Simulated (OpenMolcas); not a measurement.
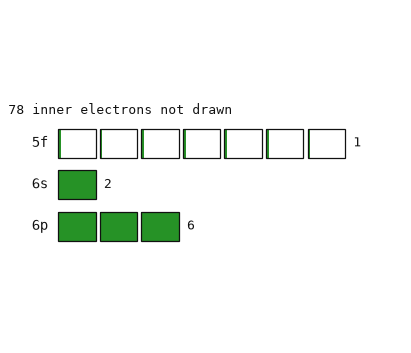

Fig. 1: The outer shells of the leading configuration of the lowest level: a box for each of the 2l + 1 orbitals, shaded by the share of the shell that is filled, with the electron count at the right.

**Multiconfigurational calculation, with input and output: Pa⁴⁺**

- system: Pa⁴⁺, among 6 point charges of −1.5 e at 2.62 Å, trigonal antiprism (D3d), axial distortion 0.88, whose field is part of the energies.
- method: state-averaged CASSCF, active space 1 electron in the shell 5f, basis ANO-RCC-VDZP, DKH2 scalar Hamiltonian, spin-orbit coupling by RASSI with atomic mean-field integrals (OpenMolcas)

Input file:
```
&GATEWAY
Coord
1

Pa 0.0 0.0 0.0
Basis=ANO-RCC-VDZP
Group=XYZ
NoMove
AngMom=0.0 0.0 0.0
AMFI
XField
3 Angstrom 0
0.000000 1.952151 1.747428 -1.500000
1.690613 -0.976076 1.747428 -1.500000
1.690613 0.976076 -1.747428 -1.500000
&SEWARD
&RASSCF
FileOrb=start.orb
Symmetry=2
Spin=2
nActEl=1 0 0
Inactive=21 22
Ras2=0 7
CIRoot=7 7 1
SDav=7
CIMx=300
Iter=120 100
PrWF=0.3
OrbListing=Nothing
MaxOrb=0
>>> COPY $Project.JobIph JOB001
&RASSI
NrOfJobIphs=1 7
1 2 3 4 5 6 7
IphNames
JOB001
EJob
SpinOrbit
DIPRint=1.0
SOCoupling=1000.0
Subsets=2
Property=9
'ANGMOM' 1 'ANGMOM' 2 'ANGMOM' 3 'MLTPL  1' 1 'MLTPL  1' 2 'MLTPL  1' 3
'AMFI' 1 'AMFI' 2 'AMFI' 3
SOProperty=3
'ANGMOM' 1 'ANGMOM' 2 'ANGMOM' 3
```

The file start.orb holds starting orbitals from an earlier step. A driver script formed the levels outside the program, from RASSI's spin-orbit matrix and the active-space energies, averaged over the components of each term or state.

Launched with:
```bash
OMP_NUM_THREADS=1 MOLCAS_MEM=2252 MOLCAS_PROJECT=a pymolcas a.inp > a.log  # once for each step of the input, in one work folder
```

The program's output (extracts):
```
--- SEWARD ---
Basis set label: PA.ANO-RCC...8S7P5D3F1G.

      Electronic valence basis set:
      ------------------
      Associated Effective Charge  91.000000 au
      Associated Actual Charge     91.000000 au
      Nuclear Model: Point charge

      Shell  nPrim  nBasis  Cartesian Spherical Contaminant
         s      27       8        X
         p      24       7        X
         d      18       5                 X
         f      14       3                 X
         g       6       1                 X
                  Relativistic Douglas-Kroll-Hess integrals:
                    - DKH order of Hamiltonian: 2
                    - DKH order of Properties : 0
                  Atomic mean-field integrals
--- RASSCF ---
Wave function specifications:
      -----------------------------

      Number of closed shell electrons          86
      Number of electrons in active shells       1
      Max number of holes in RAS1 space          0
      Max nr of electrons in RAS3 space          0
      Number of inactive orbitals               43
      Number of active orbitals                  7
      Number of secondary orbitals              34
      Spin quantum number                      0.5
      State symmetry                             2
Orbital specifications:
      -----------------------

      Symmetry species                           1   2
                                                ag  au
      Frozen orbitals                            0   0
      Inactive orbitals                         21  22
      Active orbitals                            0   7
      RAS1 orbitals                              0   0
      RAS2 orbitals                              0   7
      RAS3 orbitals                              0   0
      Secondary orbitals                        21  13
      Deleted orbitals                           0   0
      Number of basis functions                 42  42
      Number of CSFs                             7
      Number of root(s) required                 7
      Iter CI   SX   CI       RASSCF       Energy    max ROT     max BLB   max BLB  Level Ln srch  Step   QN
          iter iter root      energy       change     param      element    value   shift minimum  type update
 Nr of preliminary CI iterations:   1
      Total energies have been shifted. Add               -27000.00 au
        1   1    7    0  -182.60648085    0.00E+00  -1.54E-01*  22  32 2  2.31E-01*  0.20   0.00    SX    NO
        2   1    7    0  -182.69593804   -8.95E-02*  2.56E-02   18  31 1  5.77E-02*  0.33   0.00    SX    NO
        3   1    7    0  -182.69994337   -4.01E-03*  4.26E-03   22  32 2  1.43E-02*  0.31   0.00    SX    NO
        4   1    6    0  -182.70018416   -2.41E-04*  1.62E-03   22  32 2  2.84E-03*  0.32   0.00    SX    NO
        5   1    6    0  -182.70020204   -1.79E-05* -4.09E-04   22  32 2  1.16E-03*  0.32   1.10    QN   YES
        6   1    5    0  -182.70020399   -1.95E-06* -8.32E-05   21  28 2 -1.87E-04*  0.32   1.16    QN   YES
        7   1    4    0  -182.70020410   -1.09E-07*  3.97E-05   22  32 2 -6.80E-05   0.32   1.34    QN   YES
        8   1    4    0  -182.70020412   -1.72E-08*  8.93E-06   22  32 2 -2.80E-05   0.32   1.17    QN   YES
        9   1    3    0  -182.70020412   -8.66E-10  -1.69E-06   22  26 2 -4.08E-06   0.32   1.14    QN   YES
      Convergence after  9 iterations
       10   1    3    0  -182.70020412   -1.09E-11  -1.69E-06   22  26 2 -1.29E-06   0.32   1.14    QN   YES
      Natural orbitals and occupation numbers for root  1
      sym 2:   1.000000  -0.000000  -0.000000   0.000000  -0.000000  -0.000000   0.000000
      Natural orbitals and occupation numbers for root  2
      sym 2:  -0.000000   0.000000  -0.000000   0.000000  -0.000000  -0.000000   1.000000
      Natural orbitals and occupation numbers for root  3
      sym 2:   0.000000  -0.000000   1.000000  -0.000000   0.000000  -0.000000   0.000000
::    RASSCF root number  1 Total energy: -27182.70847106
::    RASSCF root number  2 Total energy: -27182.70772945
::    RASSCF root number  3 Total energy: -27182.69904600
::    RASSCF root number  4 Total energy: -27182.69904600
::    RASSCF root number  5 Total energy: -27182.69622839
::    RASSCF root number  6 Total energy: -27182.69545397
::    RASSCF root number  7 Total energy: -27182.69545395
--- RASSI ---
SPIN-FREE ENERGIES:
  (Shifted by EMIN (a.u.) =     -27182.7084710576)

 SF State       Relative EMIN(au)   Rel lowest level(eV)    D:o, cm**(-1)      L_eff

     1             0.0000000000        0.0000000000              0.0000         3.0
     2             0.0007416065        0.0201801417            162.7638         3.0
     3             0.0094250540        0.2564687855           2068.5603         3.0
     4             0.0094250598        0.2564689424           2068.5615         3.0
     5             0.0122426703        0.3331400315           2686.9556         3.0
     6             0.0130170905        0.3542130763           2856.9211         3.0
     7             0.0130171035        0.3542134325           2856.9240         3.0
     Dipole printing threshold changed to   1.00000000E+00
Eigenvalues of complex Hamiltonian:
   -----------------------------------
  (Shifted by EMIN (a.u.) =     -27182.7084710576)

 SO State       Relative EMIN(au)   Rel lowest level(eV)    D:o, cm**(-1)     J-value

     1            -0.0148738618        0.0000000000              0.0000         1.2
     2            -0.0148738618        0.0000000000              0.0000         1.2
     3            -0.0058033680        0.2468207118           1990.7433         2.1
     4            -0.0058033680        0.2468207118           1990.7433         2.1
     5            -0.0051081755        0.2657378641           2143.3204         2.4
     6            -0.0051081755        0.2657378641           2143.3204         2.4
     7             0.0130387029        0.7595395808           6126.0999         1.5
     8             0.0130387029        0.7595395808           6126.0999         1.5
     9             0.0212911574        0.9841003081           7937.3043         2.8
    10             0.0212911574        0.9841003081           7937.3043         2.8
    11             0.0241307302        1.0613690191           8560.5185         3.2
    12             0.0241307302        1.0613690191           8560.5185         3.2
    13             0.0251933994        1.0902857227           8793.7474         3.3
    14             0.0251933994        1.0902857227           8793.7474         3.3
Weights of the five most important spin-orbit-free states for each spin-orbit state.

 SO State  Total energy (au)           Spin-free states, spin, and weights
 -------------------------------------------------------------------------------------------------------
    1        -0.014874       1 0.5  0.4683    2 0.5  0.4329    3 0.5  0.0450    4 0.5  0.0450    6 0.5  0.0030
    2        -0.014874       1 0.5  0.4683    2 0.5  0.4329    3 0.5  0.0450    4 0.5  0.0450    6 0.5  0.0030
    3        -0.005803       3 0.5  0.3083    4 0.5  0.3083    6 0.5  0.1917    7 0.5  0.1917    5 0.5  0.0000
    4        -0.005803       3 0.5  0.3083    4 0.5  0.3083    6 0.5  0.1917    7 0.5  0.1917    5 0.5  0.0000
    5        -0.005108       5 0.5  0.4020    7 0.5  0.1826    6 0.5  0.1826    4 0.5  0.0891    3 0.5  0.0891
    6        -0.005108       5 0.5  0.4020    7 0.5  0.1826    6 0.5  0.1826    4 0.5  0.0891    3 0.5  0.0891
    7         0.013039       1 0.5  0.4793    2 0.5  0.4672    5 0.5  0.0191    4 0.5  0.0094    3 0.5  0.0094
    8         0.013039       1 0.5  0.4793    2 0.5  0.4672    5 0.5  0.0191    4 0.5  0.0094    3 0.5  0.0094
    9         0.021291       3 0.5  0.3564    4 0.5  0.3564    5 0.5  0.1088    2 0.5  0.0601    6 0.5  0.0406
   10         0.021291       3 0.5  0.3564    4 0.5  0.3564    5 0.5  0.1088    2 0.5  0.0601    6 0.5  0.0406
   11         0.024131       6 0.5  0.3083    7 0.5  0.3083    4 0.5  0.1917    3 0.5  0.1917    5 0.5  0.0000
   12         0.024131       6 0.5  0.3083    7 0.5  0.3083    4 0.5  0.1917    3 0.5  0.1917    5 0.5  0.0000
```

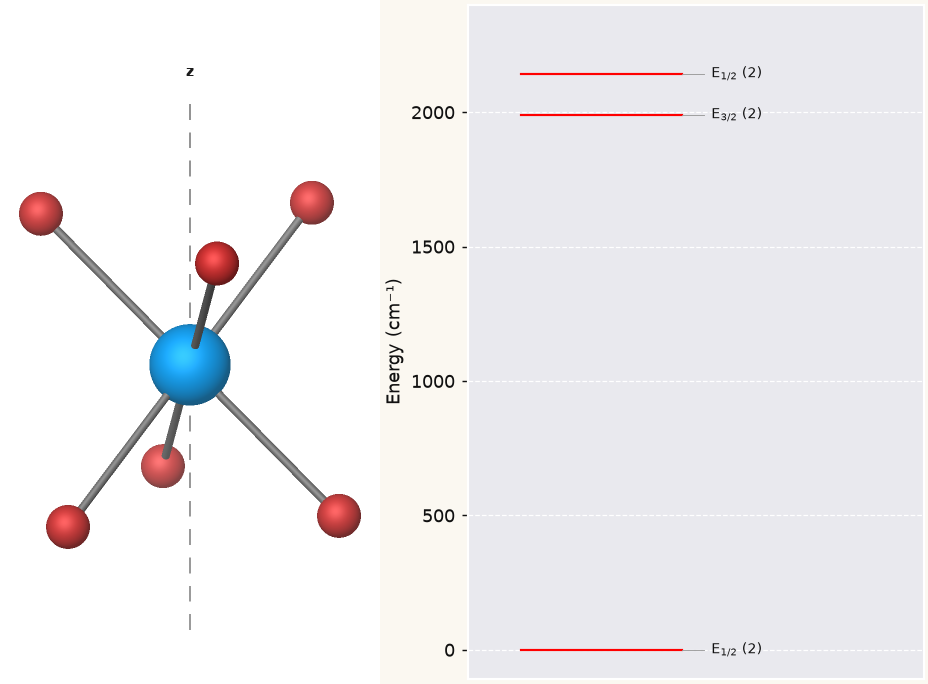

Fig. 2: Pa⁴⁺ (5f) among 6 point charges of −1.5 e at 2.62 Å, arranged as: trigonal antiprism (D3d), axial distortion 0.88, with its levels. Labels give the representation in O, Td, D4 or D3 as the site allows (double group for half-integer spin) where it could be assigned and, in brackets, the degeneracy; spin-free states, where drawn, share the zero of the spin-orbit levels. The ground level is E₁/₂, a Kramers doublet, 100 % from states of spin multiplicity 2, effective J = 2.51, with |mJ| = 5/2 the largest share (96 %). Its principal g values are 0.06, 0.06 and 3.96, easy-axis. The next level lies at 1,990 cm⁻¹ (E₃/₂). The lowest J multiplet spreads over 2,140 cm⁻¹.

Results in brief:

- outcome: converged
- energy of the lowest spin-free term: −27182.70847 hartree
- energy of the lowest spin-orbit level: −27182.72334 hartree
- largest spread among components of a term: 0.0 cm⁻¹
- hardware: 1 CPU thread, shared host
- wall time: 2.4 s

Remarks:

Caveats: point charges have no covalency.
